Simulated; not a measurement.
# Neighbours in CsI, shell by shell

CsI, cubic, space group Fm3̄m (No. 225), with a = 7.472 Å. Cell and atoms were relaxed with PBEsol with D3(BJ) dispersion.

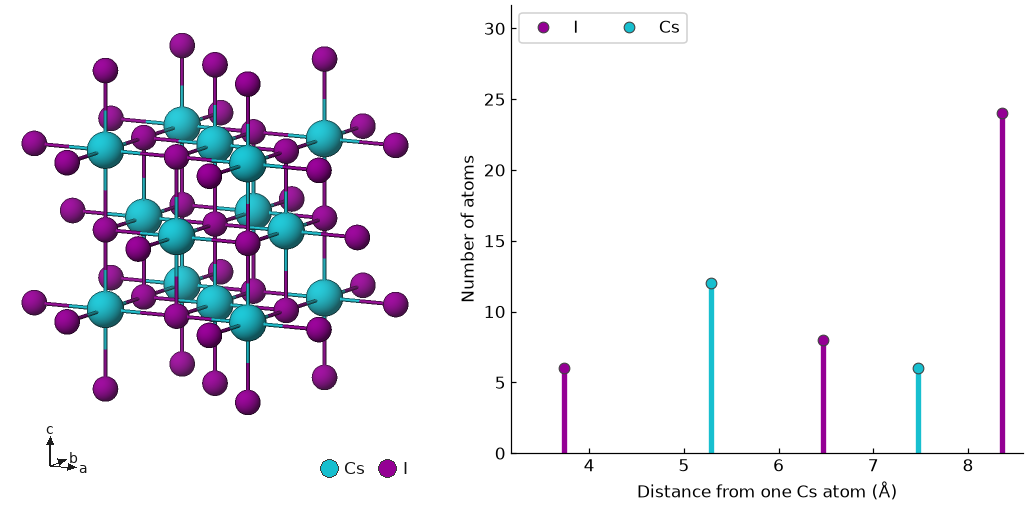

Counting outward from one Cs, the atoms come in shells: 6 I at 3.74 Å, 12 Cs at 5.28 Å, 8 I at 6.47 Å and 6 Cs at 7.47 Å. A pair distribution function has its peaks at these distances, each broadened by the atoms' motion. The nearest other Cs atoms lie 5.28 Å away, 1.41 times as far as the first shell.

```
distance (Å)  element  atoms
       3.736        I      6
       5.284       Cs     12
       6.471        I      8
       7.472       Cs      6
       8.354        I     24
```

This is not the usual form of CsI, which has the space group Pm3̄m.

The run (cell relaxation, PBEsol+D3(BJ), CsI, 2 atoms, k-mesh 4×4×4, cutoff 420 eV) took 2.8 s on 4 threads of Arm Neoverse V1, shared host.
